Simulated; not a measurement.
LaZn$_{3}$P$_{3}$: band-structure calculation (part 1 of 2)

LaZn$_{3}$P$_{3}$ (P6₃/mmc, 14 atoms in the cell), computed with DFT PBEsol, spin-orbit coupling, plane waves, PAW.

The structure derives from a Materials Project entry. Figures and captions count atoms from 1; the log counts them from 0 in places.

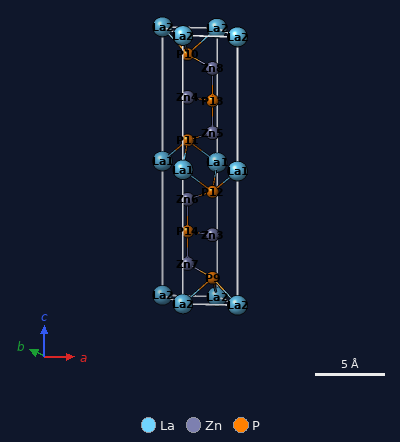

*The input geometry (ball-and-stick view of the cell of the calculation, seen slightly off an axis; atoms are numbered from 1 in the order of the input). An atom can appear more than once, as a periodic image.*

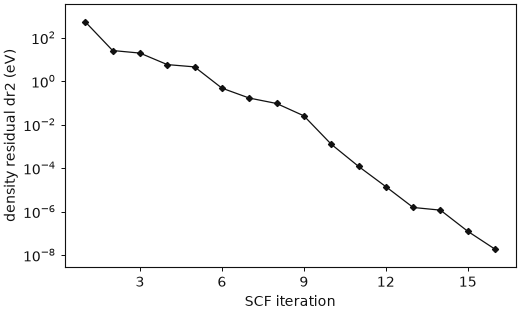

*Convergence of the self-consistent field: density residual dr2 against the SCF iteration.*

The residual falls at every step.

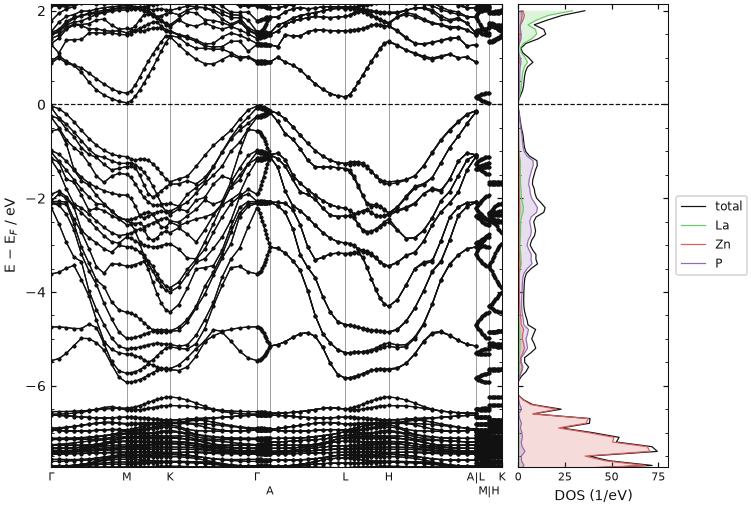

*Band structure along Γ–M–K–Γ–A–L–H–A|L–M|H–K and density of states (projected on Löwdin-orthogonalised atomic shells), with energies from the Fermi level.*

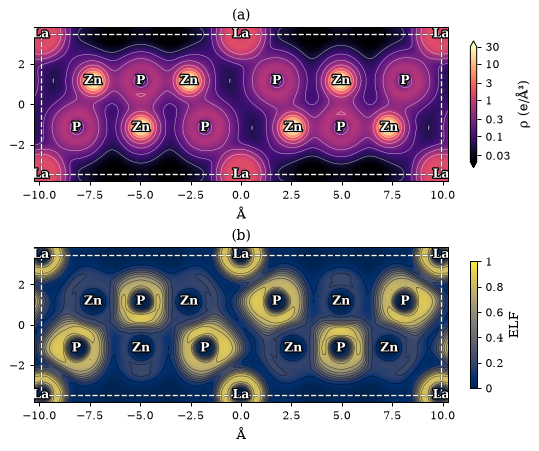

*(a) valence pseudo-density; (b) electron localisation function on the (110) plane of the conventional cell.*

Atoms in the plane: La, Zn and P. Zn–P (2.32 Å): the density is about 0.53 e/Å³ at the midpoint; the ELF is about 0.65 at the midpoint. La–P (2.92 Å): ρ at the midpoint is about 0.27 e/Å³; the ELF peaks at about 0.80 in the valence shell of P, 0.9 Å from its nucleus, and drops to about 0.20 between the two atoms. Zn–P (2.38 Å): ρ at the midpoint is about 0.43 e/Å³; the ELF is about 0.55 at the midpoint. Zn–P (2.46 Å): ρ at the midpoint is about 0.41 e/Å³; the ELF is about 0.60 at the midpoint. Away from the nuclei the density in this plane falls to 0.01 e/Å³ at its lowest. The strong features right at La lie inside the PAW spheres (semicore, d or f shells) and say nothing about bonding. The fields are those of the smooth PAW valence density.

The input that produced these results follows, with the program's output.

Input file
```yaml
crystal:
  lattice:
    - [4.0192179684, 0.0, 0.0]
    - [-2.0096089842, 3.480744864, 0.0]
    - [0.0, 0.0, 19.8483221708]
  atoms:
    - { symbol: La, position: [0.0, 0.0, 0.5] }
    - { symbol: La, position: [0.0, 0.0, 0.0] }
    - { symbol: Zn, position: [0.6666666667, 0.3333333333, 0.25] }
    - { symbol: Zn, position: [0.3333333333, 0.6666666667, 0.75] }
    - { symbol: Zn, position: [0.6666666667, 0.3333333333, 0.6300209666] }
    - { symbol: Zn, position: [0.3333333333, 0.6666666667, 0.3699790334] }
    - { symbol: Zn, position: [0.3333333333, 0.6666666667, 0.1300209666] }
    - { symbol: Zn, position: [0.6666666667, 0.3333333333, 0.8699790334] }
    - { symbol: P, position: [0.6666666667, 0.3333333333, 0.0896127851] }
    - { symbol: P, position: [0.3333333333, 0.6666666667, 0.9103872149] }
    - { symbol: P, position: [0.3333333333, 0.6666666667, 0.5896127851] }
    - { symbol: P, position: [0.6666666667, 0.3333333333, 0.4103872149] }
    - { symbol: P, position: [0.6666666667, 0.3333333333, 0.75] }
    - { symbol: P, position: [0.3333333333, 0.6666666667, 0.25] }
basis:
  ecutwfc: 420
kpoints:
  mp_grid: { grid: [12, 12, 2] }
  band_path:
    path:
      - [[0.0, 0.0, 0.0], [0.5, 0.0, 0.0], [0.33333333, 0.33333333, 0.0], [0.0, 0.0, 0.0], [0.0, 0.0, 0.5], [0.5, 0.0, 0.5], [0.33333333, 0.33333333, 0.5], [0.0, 0.0, 0.5]]
      - [[0.5, 0.0, 0.5], [0.5, 0.0, 0.0]]
      - [[0.33333333, 0.33333333, 0.5], [0.33333333, 0.33333333, 0.0]]
    npoints: 10
hamiltonian:
  xc: pbesol
scf:
  occupations: { method: gaussian, width: 0.01 }
output:
  forces: true
  stress: true
  eigenvalues: true
  populations: true
  dos: { projected: true, de: 0.02 }
  bader: false
  write_density: true
  write_potential: true
  elf: true
  volumetric_format: npy
magnetization:
  noncollinear: true
  spin_orbit: true
```

Run as:
```bash
dft run input.yaml --threads 8 --pin off --max-ram 22528MiB --backend cpu --events-out ev --progress --plain --runs-dir out
```

What the program printed
```
La: projections on atomic orbitals take those of the free atom [Kr 4d10] 4f0 5s2 5p6 5d1 6s2, of charge +0.00 (hamiltonian.pseudopotentials.projection_atoms); the dataset's partial waves leave at most 8.5e-6 of an orbital's norm unspanned inside its sphere
Engine: dft, x86_64-unknown-linux-gnu
Pseudopotentials: kind: paw_fr
Pseudopotential: La, paw_fr, valence charge 11, recommended cutoff 420 eV (normal), La.paw#standard-fr
Pseudopotential: Zn, paw_fr, valence charge 12, recommended cutoff 420 eV (normal), Zn.paw#standard-fr
Pseudopotential: P, paw_fr, valence charge 5, recommended cutoff 420 eV (normal), P.paw#standard-fr
Functional definition: PBEsol
  exchange = pbesol_x
  correlation = pbesol_c
non-collinear run that drives no moment, with spin-orbit: no starting moment large enough to seed its density (crystal.atoms[].spin), no starting occupations that ask for one, no magnetisation constraint and no magnetic field, so the semilocal B_xc is pinned to zero
Crystal: 14 atoms, lattice volume = 277.675 Å³
Basis set: ecut = 420 eV, 5443 PW (Γ), exchange–correlation on 54×54×270 points (8 copies of the dense FFT grid, shifted against one another)
Bands: 152, of which v1, the nominal top of the filled ones, is band 124 counted from 1 (123 counted from 0)
Symmetry: 24 space group operations + 24 with time reversal
Magnetic group: BNS 194.264 (UNI 1494), of the structure as read, at distance tolerance 6.5e-5 Å
k-points: 38 of 288
Projection manifold: j_resolved (fully-relativistic pseudo-atomic orbitals)
Non-local potential: La, projectors of the file, l = 0: 3, l = 1: 4, l = 2: 4, l = 3: 6
Non-local potential: Zn, projectors of the file, l = 0: 2, l = 1: 4, l = 2: 6, l = 3: 2
Non-local potential: P, projectors of the file, l = 0: 2, l = 1: 4, l = 2: 4
PAW form: soft (Blöchl's): semilocal exchange-correlation on the pseudo side does not see the compensation charge
PAW frozen core: La, regenerated for the run's functional, and the local potential with it (the file was generated under x = pbe(κ = 0.804, μ = 0.2195149727645171), c = pbe(β = 0.06672455060314922))
PAW frozen core: Zn, regenerated for the run's functional, and the local potential with it (the file was generated under x = pbe(κ = 0.804, μ = 0.2195149727645171), c = pbe(β = 0.06672455060314922))
PAW frozen core: P, regenerated for the run's functional, and the local potential with it (the file was generated under x = pbe(κ = 0.804, μ = 0.2195149727645171), c = pbe(β = 0.06672455060314922))
PAW one-centre angular grid: La, 590 points (default); XC on 64 Gauss nodes
PAW one-centre angular grid: Zn, 590 points (default); XC on 64 Gauss nodes
PAW one-centre angular grid: P, 110 points (default); XC on 64 Gauss nodes
Initial density: superposition of atomic densities (chi_scale 0.1, normalization cell, long waves kept (reshape's long-wave potential 0.51 eV rms))
Initial wavefunctions: pseudopotential atomic-orbital guess
Functional: x = pbesol(κ = 0.804, μ = 0.12345679012345678), c = pbesol(β = 0.046)
SCF iter   1: F=—  HF=-36486.284420 eV  |F-HF|=—  |Δ(HF+E_count)|=         —  Δρ=1.97e-1  dr2=5.37e2  dr2_m=0.00e0 (ungated)  ethr=3.10e-3  |M|=0.00e0 ∫|m|=0.00e0 μB  |m|>n=0.0e0 m-floor=0.0e0 τ_xc=0.0e0  β_m=0.30  ⟨swp⟩=7.5  Hψ=14862  notcnv=0  defer=2
preconditioner: auto → Kerker (q_TF=auto, 2.385 Å⁻¹)  [metal: Δε(μ)=0.001 eV  Ē_g=5.698 eV  σ=0.010 eV  W_gap=0.05  n_scr=68 (ndim 8)  ℏωp=24.4 eV  f_vac=0.000  D(μ)=50.78/eV (n_scr^D=936)]
spin=Noncollinear: Kerker preconditioning applied to the charge; magnetization (m_x, m_y, m_z) channels mix plain (no charge-response kernel on spin).
SCF iter   2: F=—  HF=-36475.087982 eV  |F-HF|=—  |Δ(HF+E_count)|=    1.12e1  Δρ=5.98e-2  dr2=2.57e1  dr2_m=0.00e0 (ungated)  ethr=3.10e-3  |M|=0.00e0 ∫|m|=0.00e0 μB  |m|>n=0.0e0 m-floor=0.0e0 τ_xc=0.0e0  β_m=0.28  ⟨swp⟩=6.2  Hψ=6628  notcnv=0  defer=766
SCF iter   3: F=—  HF=-36472.232100 eV  |F-HF|=—  |Δ(HF+E_count)|=    2.86e0  Δρ=4.39e-2  dr2=1.96e1  dr2_m=0.00e0 (ungated)  ethr=3.10e-3  |M|=0.00e0 ∫|m|=0.00e0 μB  |m|>n=0.0e0 m-floor=0.0e0 τ_xc=0.0e0  β_m=0.45  ⟨swp⟩=2.6  Hψ=4753  notcnv=0  defer=842
SCF iter   4: F=—  HF=-36468.629849 eV  |F-HF|=—  |Δ(HF+E_count)|=    3.60e0  Δρ=2.20e-2  dr2=5.79e0  dr2_m=0.00e0 (ungated)  ethr=3.10e-3  |M|=0.00e0 ∫|m|=0.00e0 μB  |m|>n=0.0e0 m-floor=0.0e0 τ_xc=0.0e0  β_m=0.45  ⟨swp⟩=4.6  Hψ=6423  notcnv=0  defer=826
SCF iter   5: F=—  HF=-36468.277202 eV  |F-HF|=—  |Δ(HF+E_count)|=   3.53e-1  Δρ=2.27e-2  dr2=4.54e0  dr2_m=0.00e0 (ungated)  ethr=3.10e-3  |M|=0.00e0 ∫|m|=0.00e0 μB  |m|>n=0.0e0 m-floor=0.0e0 τ_xc=0.0e0  β_m=0.68  ⟨swp⟩=3.8  Hψ=4720  notcnv=0  defer=788
SCF iter   6: F=—  HF=-36467.781250 eV  |F-HF|=—  |Δ(HF+E_count)|=   4.96e-1  Δρ=4.60e-3  dr2=4.78e-1  dr2_m=0.00e0 (ungated)  ethr=3.10e-3  |M|=0.00e0 ∫|m|=0.00e0 μB  |m|>n=0.0e0 m-floor=0.0e0 τ_xc=0.0e0  β_m=0.65  ⟨swp⟩=5.2  Hψ=7886  notcnv=0  defer=852
SCF iter   7: F=—  HF=-36467.730728 eV  |F-HF|=—  |Δ(HF+E_count)|=   5.05e-2  Δρ=3.31e-3  dr2=1.67e-1  dr2_m=0.00e0 (ungated)  ethr=3.86e-4  |M|=0.00e0 ∫|m|=0.00e0 μB  |m|>n=0.0e0 m-floor=0.0e0 τ_xc=0.0e0  β_m=0.82  ⟨swp⟩=3.2  Hψ=3929  notcnv=0  defer=852
SCF iter   8: F=—  HF=-36467.725262 eV  |F-HF|=—  |Δ(HF+E_count)|=   5.47e-3  Δρ=4.63e-3  dr2=9.41e-2  dr2_m=0.00e0 (ungated)  ethr=1.34e-4  |M|=0.00e0 ∫|m|=0.00e0 μB  |m|>n=0.0e0 m-floor=0.0e0 τ_xc=0.0e0  β_m=0.67  ⟨swp⟩=3.6  Hψ=4656  notcnv=0  defer=844
SCF iter   9: F=—  HF=-36467.703600 eV  |F-HF|=—  |Δ(HF+E_count)|=   2.17e-2  Δρ=1.19e-3  dr2=2.54e-2  dr2_m=0.00e0 (ungated)  ethr=7.59e-5  |M|=0.00e0 ∫|m|=0.00e0 μB  |m|>n=0.0e0 m-floor=0.0e0 τ_xc=0.0e0  β_m=0.81  ⟨swp⟩=3.6  Hψ=5341  notcnv=0  defer=868
SCF iter  10: F=—  HF=-36467.699233 eV  |F-HF|=—  |Δ(HF+E_count)|=   4.37e-3  Δρ=4.44e-4  dr2=1.26e-3  dr2_m=0.00e0 (ungated)  ethr=2.05e-5  |M|=0.00e0 ∫|m|=0.00e0 μB  |m|>n=0.0e0 m-floor=0.0e0 τ_xc=0.0e0  β_m=0.90  ⟨swp⟩=4.4  Hψ=3485  notcnv=0  defer=868
SCF iter  11: F=—  HF=-36467.698970 eV  |F-HF|=—  |Δ(HF+E_count)|=   2.63e-4  Δρ=1.95e-4  dr2=1.20e-4  dr2_m=0.00e0 (ungated)  ethr=1.01e-6  |M|=0.00e0 ∫|m|=0.00e0 μB  |m|>n=0.0e0 m-floor=0.0e0 τ_xc=0.0e0  β_m=0.95  ⟨swp⟩=3.4  Hψ=5164  notcnv=0  defer=866
SCF iter  12: F=—  HF=-36467.698982 eV  |F-HF|=—  |Δ(HF+E_count)|=   1.22e-5  Δρ=4.73e-5  dr2=1.40e-5  dr2_m=0.00e0 (ungated)  ethr=9.68e-8  |M|=0.00e0 ∫|m|=0.00e0 μB  |m|>n=0.0e0 m-floor=0.0e0 τ_xc=0.0e0  β_m=0.98  ⟨swp⟩=2.3  Hψ=4595  notcnv=0  defer=868
SCF iter  13: F=—  HF=-36467.699065 eV  |F-HF|=—  |Δ(HF+E_count)|=   8.31e-5  Δρ=2.18e-5  dr2=1.54e-6  dr2_m=0.00e0 (ungated)  ethr=1.13e-8  |M|=0.00e0 ∫|m|=0.00e0 μB  |m|>n=0.0e0 m-floor=0.0e0 τ_xc=0.0e0  β_m=0.99  ⟨swp⟩=2.1  Hψ=4685  notcnv=0  defer=868
SCF iter  14: F=—  HF=-36467.699067 eV  |F-HF|=—  |Δ(HF+E_count)|=   1.76e-6  Δρ=2.74e-5  dr2=1.16e-6  dr2_m=0.00e0 (ungated)  ethr=1.24e-9  |M|=0.00e0 ∫|m|=0.00e0 μB  |m|>n=0.0e0 m-floor=0.0e0 τ_xc=0.0e0  β_m=0.75  ⟨swp⟩=2.1  Hψ=4618  notcnv=0  defer=868
SCF iter  15: F=—  HF=-36467.699066 eV  |F-HF|=—  |Δ(HF+E_count)|=   5.89e-7  Δρ=5.79e-6  dr2=1.23e-7  dr2_m=0.00e0 (ungated)  ethr=9.32e-10  |M|=0.00e0 ∫|m|=0.00e0 μB  |m|>n=0.0e0 m-floor=0.0e0 τ_xc=0.0e0  β_m=0.72  ⟨swp⟩=2.1  Hψ=4478  notcnv=0  defer=868
SCF iter  16: F=-36467.699066 eV  HF=-36467.699066 eV  |F-HF|=7.86e-10  |Δ(HF+E_count)|=   7.31e-9  Δρ=1.89e-6  dr2=1.84e-8  dr2_m=0.00e0 (ungated)  ethr=8.06e-11  |M|=0.00e0 ∫|m|=0.00e0 μB  |m|>n=0.0e0 m-floor=0.0e0 τ_xc=0.0e0  ⟨swp⟩=26.6  Hψ=30304  notcnv=0
SCF 1 converged in 16 iterations: F = -36467.699066 eV  dr2 = 1.84e-8
  greatest PAW one-centre occupation: 0.983 electrons in one spin orbital (limit 2), on the Zn atom at site 2 (counted from 0), in its partial waves of l = 2
NSCF: frozen V_eff on 93 k-points
SCF converged after 16 iterations
Magnetization: |M| = 0.0000 μB,  M = (+0.0000, +0.0000, +0.0000) μB
Absolute magnetization: 0.0000 μB (∫|m|)
  site 0: m = (+0.0000, +0.0000, +0.0000) μB, |m| = 0.0000 μB  (R = 1.21 Å)
  site 1: m = (+0.0000, +0.0000, +0.0000) μB, |m| = 0.0000 μB  (R = 1.21 Å)
  site 2: m = (+0.0000, +0.0000, +0.0000) μB, |m| = 0.0000 μB  (R = 0.96 Å)
  site 3: m = (+0.0000, +0.0000, +0.0000) μB, |m| = 0.0000 μB  (R = 0.96 Å)
  site 4: m = (+0.0000, +0.0000, +0.0000) μB, |m| = 0.0000 μB  (R = 0.98 Å)
  site 5: m = (+0.0000, +0.0000, +0.0000) μB, |m| = 0.0000 μB  (R = 0.98 Å)
  site 6: m = (+0.0000, +0.0000, +0.0000) μB, |m| = 0.0000 μB  (R = 0.98 Å)
  site 7: m = (+0.0000, +0.0000, +0.0000) μB, |m| = 0.0000 μB  (R = 0.98 Å)
  site 8: m = (+0.0000, +0.0000, +0.0000) μB, |m| = 0.0000 μB  (R = 1.01 Å)
  site 9: m = (+0.0000, +0.0000, +0.0000) μB, |m| = 0.0000 μB  (R = 1.01 Å)
  site 10: m = (+0.0000, +0.0000, +0.0000) μB, |m| = 0.0000 μB  (R = 1.01 Å)
  site 11: m = (+0.0000, +0.0000, +0.0000) μB, |m| = 0.0000 μB  (R = 1.01 Å)
  site 12: m = (+0.0000, +0.0000, +0.0000) μB, |m| = 0.0000 μB  (R = 0.96 Å)
  site 13: m = (+0.0000, +0.0000, +0.0000) μB, |m| = 0.0000 μB  (R = 0.96 Å)
Free energy (F): -36467.699066 eV
Harris-Foulkes:  -36467.699066 eV  (|F-HF|=7.86e-10)
Internal energy: -36467.699066 eV  (E = F + TS)
E sigma→0 (E₀):  -36467.699066 eV
Fermi energy:    9.165497 eV
```

Timing: the PBEsol single point with spin-orbit coupling behind this (14 atoms in its input) took 7.7 min on 8 threads of Intel Xeon at 2.5 GHz (Skylake/Cascade Lake), with a peak memory of 7.8 GiB. The host was shared, so the time is rough. The program was a development build.
